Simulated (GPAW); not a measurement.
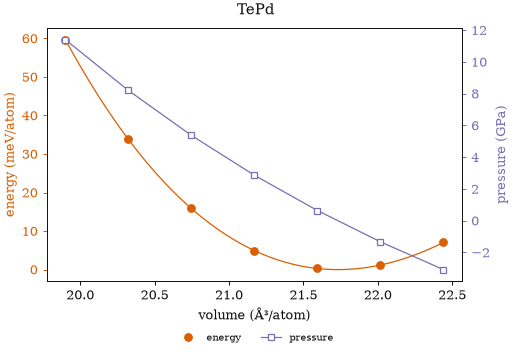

The plot gives the computed energy and pressure against volume for TePd, space group P6_3/mmc (No. 194).

Cell as given: a = 4.152 Å, b = 4.152 Å, c = 5.672 Å, α = 90.00°, β = 90.00°, γ = 120.00°; 4 atoms.

Method: PAW DFT in plane waves, on a grid or in atomic orbitals, no spin polarisation; energies at scaled volumes of the given cell, shape and fractions fixed, counted from the fit's minimum, third-order Birch-Murnaghan fit (GPAW 26.7.0). Level: r2SCAN.

- k mesh: 6×6×4
- occupations: Fermi–Dirac
- smearing width: 0.05 eV
- potentials: GPAW PAW data sets (gpaw data 1.2.1)
- wave cutoff: 600 eV
- program settings: basis pw

Tabulate the plotted points.

```
volume (Å³/atom)  energy (meV/atom)  pressure (GPa)
           19.90              59.65           11.40
           20.32              33.78            8.20
           20.75              15.87            5.37
           21.17               4.89            2.86
           21.59               0.29            0.64
           22.02               1.21           -1.33
           22.44               7.05           -3.08
```

Note: the fit and the printed pressures don't fully agree, or the minimum lies near the end of the range; shape and atomic fractions are frozen while scaling, which makes layered, chain and framework solids too stiff.

Timing: the r2SCAN equation of state behind this (4 atoms in its input) took 4.1 min of wall time on 4 MPI ranks of Arm Neoverse V2. The host was shared with other jobs.
